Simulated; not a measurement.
# ScAl3: a closer look at a trial structure, part 4 of 4

Aim: for this structure of ScAl3, see whether it has a gap, which orbitals make up the states near it and how charge is shared, tighten the relaxation, test it by its phonons and repeat the electronic structure at other levels of theory.

DFT PBE, scalar-relativistic, plane waves, PAW. Earlier steps stand in the parts before.

## 6. Level of theory: PBEsol

input.yaml

```yaml
crystal:
  lattice:
    - [4.1059087769, 0.0, 0.0]
    - [0.0, 4.1059087769, 0.0]
    - [0.0, 0.0, 4.1059087769]
  atoms:
    - { symbol: Sc, position: [0.0, 0.0, 0.0] }
    - { symbol: Al, position: [0.5, 0.0, 0.5] }
    - { symbol: Al, position: [0.0, 0.5, 0.5] }
    - { symbol: Al, position: [0.5, 0.5, 0.0] }
basis:
  ecutwfc: 420
kpoints:
  mp_grid: { grid: [12, 12, 12] }
  band_path:
    path:
      - [[0.0, 0.0, 0.0], [0.0, 0.5, 0.0], [0.5, 0.5, 0.0], [0.0, 0.0, 0.0], [0.5, 0.5, 0.5], [0.0, 0.5, 0.0]]
      - [[0.5, 0.5, 0.5], [0.5, 0.5, 0.0]]
    npoints: 14
hamiltonian:
  xc: pbesol
scf:
  occupations: { method: gaussian, width: 0.1 }
  n_extra_bands: 10
output:
  forces: true
  stress: true
  eigenvalues: true
  populations: true
  dos: { projected: true, de: 0.02, nscf_kmesh: { grid: [15, 15, 15] } }
  bader: true
  write_density: true
  write_potential: true
  elf: true
  volumetric_format: npy
```

Launch:

```
> dft run input.yaml --threads 1 --pin off --max-ram 2560MiB --backend cpu --events-out ev --progress --plain --runs-dir out
```

The program printed:

```text
Warning: RAYON_NUM_THREADS=1 ignored (pool sized by the plan → 1); use --threads N
scf.n_extra_bands = 10 over 10 filled bands (N_el = 20.0): the run solves 20 bands
Engine: dft, x86_64-unknown-linux-gnu
Pseudopotentials: kind: paw
Pseudopotential: Sc, paw, valence charge 11, recommended cutoff 420 eV (normal), Sc.paw
Pseudopotential: Al, paw, valence charge 3, recommended cutoff 420 eV (normal), Al.paw
Functional definition: PBEsol
  exchange = pbesol_x
  correlation = pbesol_c
Crystal: 4 atoms, lattice volume = 69.219 Å³
Basis set: ecut = 420 eV, 1357 PW (Γ), exchange–correlation on 60×60×60 points (8 copies of the dense FFT grid, shifted against one another)
Bands: 20, of which v1, the nominal top of the filled ones, is band 10 counted from 1 (9 counted from 0)
Symmetry: 48 space group operations
Space group: Pm-3m (ITA 221), of the structure as read, at distance tolerance 4.1e-5 Å
k-points: 84 of 1728
Non-local potential: Sc, projectors of the file, l = 0: 3, l = 1: 2, l = 2: 3, l = 3: 1
Non-local potential: Al, projectors of the file, l = 0: 2, l = 1: 2, l = 2: 1
PAW form: soft (Blöchl's): semilocal exchange-correlation on the pseudo side does not see the compensation charge
PAW frozen core: Sc, regenerated for the run's functional, and the local potential with it (the file was generated under x = pbe(κ = 0.804, μ = 0.2195149727645171), c = pbe(β = 0.06672455060314922))
PAW frozen core: Al, regenerated for the run's functional, and the local potential with it (the file was generated under x = pbe(κ = 0.804, μ = 0.2195149727645171), c = pbe(β = 0.06672455060314922))
PAW one-centre angular grid: Sc, 590 points (default); XC on 64 Gauss nodes
PAW one-centre angular grid: Al, 110 points (default); XC on 64 Gauss nodes
Initial density: superposition of atomic densities (neutral atoms: chi_scale 0, normalization atom), corrected by the library's trained network
Initial wavefunctions: pseudopotential atomic-orbital guess
Functional: x = pbesol(κ = 0.804, μ = 0.12345679012345678), c = pbesol(β = 0.046)
SCF iter   1: F=—  HF=-3686.902832 eV  |F-HF|=—  |Δ(HF+E_count)|=         —  Δρ=3.07e-3  dr2=1.84e-2  ethr=1.77e-3  ⟨swp⟩=5.6  Hψ=9056  notcnv=0  defer=23
preconditioner: auto → Kerker (q_TF=auto, 2.218 Å⁻¹)  [metal: Δε(μ)=0.031 eV  Ē_g=7.593 eV  σ=0.100 eV  W_gap=0.17  n_scr=18 (ndim 8)  ℏωp=15.5 eV  f_vac=0.000  D(μ)=1.26/eV (n_scr^D=6)]
SCF iter   2: F=—  HF=-3686.899587 eV  |F-HF|=—  |Δ(HF+E_count)|=   3.25e-3  Δρ=1.88e-3  dr2=7.24e-3  ethr=9.22e-5  ⟨swp⟩=1.0  Hψ=2352  notcnv=0  defer=33
SCF iter   3: F=—  HF=-3686.897632 eV  |F-HF|=—  |Δ(HF+E_count)|=   1.95e-3  Δρ=2.13e-4  dr2=7.01e-5  ethr=3.62e-5  ⟨swp⟩=2.3  Hψ=1838  notcnv=0  defer=33
SCF iter   4: F=—  HF=-3686.897694 eV  |F-HF|=—  |Δ(HF+E_count)|=   6.26e-5  Δρ=5.54e-5  dr2=4.09e-6  ethr=3.50e-7  ⟨swp⟩=2.3  Hψ=1847  notcnv=0  defer=33
iter 5 did not close the SCF: its close was put off for the readings that it lacked (scf_convergence_deferred on its scf_iter line)
SCF iter   5: F=-3686.897693 eV  HF=-3686.897693 eV  |F-HF|=1.55e-8  |Δ(HF+E_count)|=   8.20e-7  Δρ=1.11e-5  dr2=6.72e-8  ethr=2.04e-8  ⟨swp⟩=2.2  Hψ=1764  notcnv=0  defer=33
SCF iter   6: F=-3686.897693 eV  HF=-3686.897693 eV  |F-HF|=4.97e-10  |Δ(HF+E_count)|=   1.05e-8  Δρ=1.33e-6  dr2=1.25e-9  ethr=3.36e-10  ⟨swp⟩=8.3  Hψ=9703  notcnv=0
SCF 1 converged in 6 iterations: F = -3686.897693 eV  dr2 = 1.25e-9
NSCF: frozen V_eff on 86 k-points
NSCF: frozen V_eff on 120 k-points
SCF converged after 6 iterations
Free energy (F): -3686.897693 eV
Harris-Foulkes:  -3686.897693 eV  (|F-HF|=4.97e-10)
Internal energy: -3686.890920 eV  (E = F + TS)
E sigma→0 (E₀):  -3686.894307 eV
Entropy (-TS):   -0.006773 eV (-1.693 meV/atom)
Fermi energy:    9.042487 eV
--- Per-component energies (eV) ---
  E_band       = -128.230637
  E_kinetic    = 332.256934
  E_local      = -1012.690228  (includes V_loc(G=0)·N_el)
  E_nonlocal   = 115.876471
  E_hartree    = 390.981704
  E_xc         = -222.700188
  E_vxc        = -217.600683  (∫ρ·V_xc dr)
  E_paw        = -2297.051093  (= ΣΔE_a)
  E_vpaw       = -128.037133  (= ΣTr[D̂ρ^β])
  E_aug_tail   = 0.000002  (compensation charges beyond the density's cutoff)
  E_ewald      = -993.750964
  E_core_change = 0.186442  (= ΣΔE_core)
  E_smearing   = -0.006773  (= −TS)
  E_closure    = -0.000000  (closes the sum)
  Σ components = -3686.897693   (vs F -3686.897693, Δ=0.00e0)
--- Forces (eV/Å), atoms counted from 1 ---
  atom   1  Sc    -0.00000000     0.00000000    -0.00000000
  atom   2  Al     0.00000000    -0.00000000     0.00000000
  atom   3  Al     0.00000000     0.00000000     0.00000000
  atom   4  Al     0.00000000     0.00000000     0.00000000
  max |Σ_I F_I| component: 9.53e-31 eV/Å
--- Stress (GPa, compression-positive) ---
       -2.191239       0.000000       0.000000
       -0.000000      -2.191239       0.000000
        0.000000       0.000000      -2.191239
  P = ⅓ Tr σ = -2.1912 GPa (-21.912 kbar)
--- Band table (eV; the first three rows and the last of 84) ---
  k-point 0: bands = ["-39.7657", "-18.5602", "-18.5602", "-18.5602", "-0.9176", "6.4173", "6.4173", "7.2312", "7.2312", "7.2312", "10.2490", "10.3184", "10.3184", "10.3184", "13.7100", "13.7100", "14.2499", "14.2499", "14.2499", "17.2707"]
  k-point 1: bands = ["-39.7656", "-18.5623", "-18.5601", "-18.5601", "-0.8543", "5.8291", "6.4676", "7.2397", "7.2397", "7.6421", "10.2791", "10.2791", "10.3383", "10.5226", "13.0949", "13.7894", "14.3082", "14.3082", "14.7323", "16.3907"]
  k-point 2: bands = ["-39.7654", "-18.5681", "-18.5596", "-18.5596", "-0.6655", "4.8922", "6.6156", "7.2622", "7.2622", "8.1680", "10.1871", "10.1871", "10.3939", "11.1598", "12.2314", "14.0691", "14.3020", "14.3020", "15.2232", "15.8999"]
  k-point 83: bands = ["-39.7622", "-18.5829", "-18.5829", "-18.5829", "4.2597", "4.2597", "4.2597", "4.6041", "6.0948", "6.0948", "6.0948", "9.9117", "11.5967", "11.5967", "13.0101", "13.0101", "13.0101", "19.7606", "19.7606", "19.7606"]
--- Löwdin populations: 4 sites ---
  site symbol       q [e]
     0     Sc     10.5674
     1     Al      3.1074
     2     Al      3.1074
     3     Al      3.1074
  spilling = 0.005525 (of n_electrons = 20.000000)
--- Bader charges: 4 sites ---
  site symbol  charge [e]  shift [e]
     0     Sc      1.1176     0.0000
     1     Al     -0.3725     0.0000
     2     Al     -0.3725     0.0000
     3     Al     -0.3725     0.0000
  estimated error of the sums over rays = 2.2e-4 e
```

It took 77 s on 1 thread of Intel Xeon at 2.50GHz (Skylake/Cascade Lake), shared host; peak memory 0.41 GiB.

By site:

```csv
atom,Löwdin electrons,Bader charge (e),Bader volume (Å³)
Sc1,10.57,+1.12,12.3
Al2,3.11,-0.37,19.0
Al3,3.11,-0.37,19.0
Al4,3.11,-0.37,19.0
```

From bands.tsv, the levels nearest the Fermi level at the path's corners, in eV from the Fermi level:

```tsv
point	band 7	band 8	band 9	band 10	band 11	band 12	band 13	band 14
Γ	-2.62	-1.81	-1.81	-1.81	1.21	1.28	1.28	1.28
X	-1.71	-1.71	-1.47	0.78	0.97	0.97	1.32	1.60
M	-5.61	-4.34	-0.54	-0.54	1.19	1.33	2.02	2.45
Γ	-2.62	-1.81	-1.81	-1.81	1.21	1.28	1.28	1.28
R	-4.78	-4.44	-2.95	-2.95	-2.95	0.87	2.55	2.55
X	-1.71	-1.71	-1.47	0.78	0.97	0.97	1.32	1.60
R	-4.78	-4.44	-2.95	-2.95	-2.95	0.87	2.55	2.55
M	-5.61	-4.34	-0.54	-0.54	1.19	1.33	2.02	2.45
```

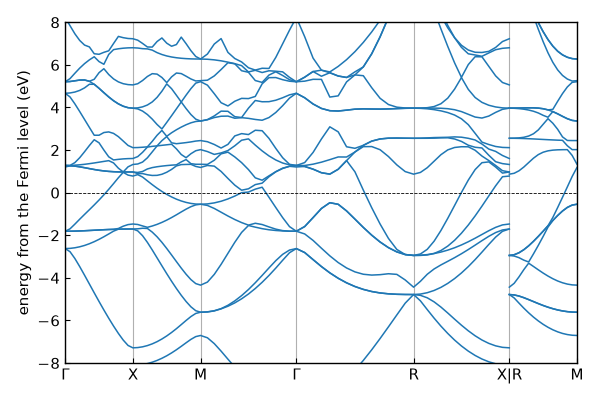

Bands along the path. Deeper bands lie below the window drawn.

Counts of states by energy window (eV from the Fermi level), total and by projection:

| from | to | total | Sc 3d | Al 3s | Al 3p |
| --- | --- | --- | --- | --- | --- |
| -8 | -7 | 0.75 | 0.04 | 0.30 | 0.38 |
| -7 | -6 | 0.82 | 0.06 | 0.26 | 0.44 |
| -6 | -5 | 1.28 | 0.10 | 0.48 | 0.63 |
| -5 | -4 | 1.22 | 0.18 | 0.44 | 0.56 |
| -4 | -3 | 1.35 | 0.21 | 0.27 | 0.81 |
| -3 | -2 | 1.98 | 0.39 | 0.21 | 1.32 |
| -2 | -1 | 2.32 | 0.76 | 0.14 | 1.36 |
| -1 | 0 | 1.34 | 0.58 | 0.10 | 0.62 |
| 0 | 1 | 1.88 | 0.76 | 0.25 | 0.71 |
| 1 | 2 | 2.67 | 1.31 | 0.29 | 0.64 |
| 2 | 3 | 3.78 | 2.19 | 0.39 | 0.72 |
| 3 | 4 | 2.94 | 1.17 | 0.64 | 0.78 |
| 4 | 5 | 2.48 | 0.69 | 0.46 | 0.89 |

The solved bands begin to run out at 5.7 eV, so nothing above is shown.

A further 9 or so states lie below the table's range.

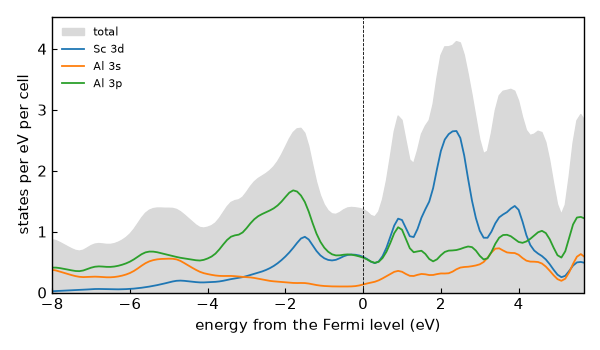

Total and projected density of states, smoothed over about 0.40 eV.

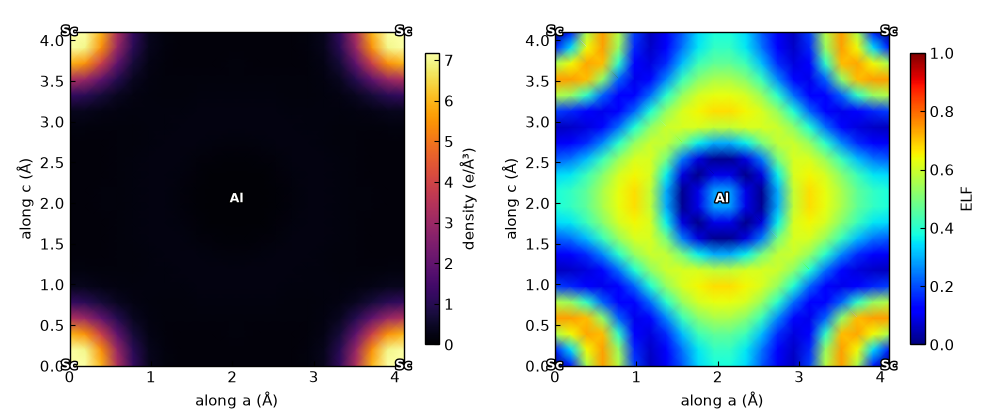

Density (left) and ELF (right) in a lattice plane of the grid's cell (edges 4.11 and 4.11 Å, at 0.000 of the third edge), which holds Sc and Al. Only atoms in the plane are labelled. Both are smooth fields of the valence electrons: close to the nuclei they are not physical.

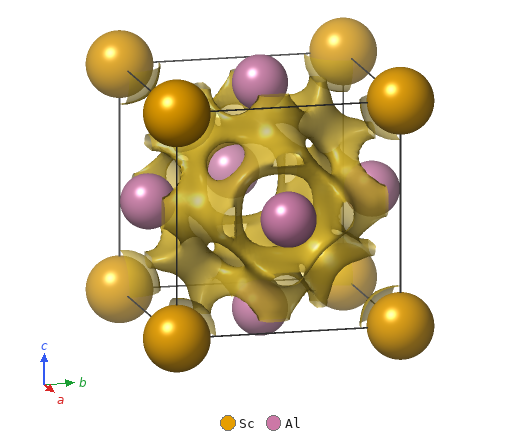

Surface of ELF = 0.65, drawn in one cell.

The highest ELF values outside the cores: 0.71 on the Al–Al line, 1.2 Å from Al.

## 7. The levels side by side

```csv
level,gap (eV),pressure (GPa),CPU time,against the first
PBE,0.00,0.0,67 s,× 1
PBEsol,0.00,-2.2,70 s,× 1
```

All at the geometry relaxed with the first.

## 8. Outcome

This closing draws on all 4 parts.

| quantity | value |
| --- | --- |
| gap | none (metal) |
| states at the Fermi level | 1.35 per eV per cell |
| Bader charges | Sc +1.16, Al -0.39 e |
| highest frequency on the q mesh | 336 cm⁻¹ |
| zero-point energy | 43.6 meV/atom |
| S and C_V at 300 K | 2.92 and 2.69 k_B/atom |
| gap (PBEsol) | none (metal) |
| states at the Fermi level (PBEsol) | 1.35 per eV per cell |
| Bader charges (PBEsol) | Sc +1.12, Al -0.37 e |

It comes out metallic. Of the projected weight within 0.25 eV of the Fermi level, the largest part is Sc 3d (45 %) and Al 3p (44 %). Bader charges reach 1.2 e, so charge transfer in this metal is strong. On the 2×2×2 q mesh all modes are real. The q mesh is coarse, so values between its points are rough. At 300 K the heat capacity has reached 90 % of the Dulong–Petit value. All levels find a metal. At this fixed cell PBEsol gives -2.2 GPa, so it would relax to a smaller volume. For a metal these values are sensitive to the k mesh. A measured lattice constant a of ScAl3 is 4.103 Å (300 K; quoted in “A Combined Experimental and First-Principles Based Assessment of Finite-Temperature Thermodynamic Properties of Intermetallic Al3Sc”, 2021, pmc:8067998); the calculated 4.108 Å misses it by +0.1 %. That is the cell relaxed with PBE. The calculation is for a static lattice.
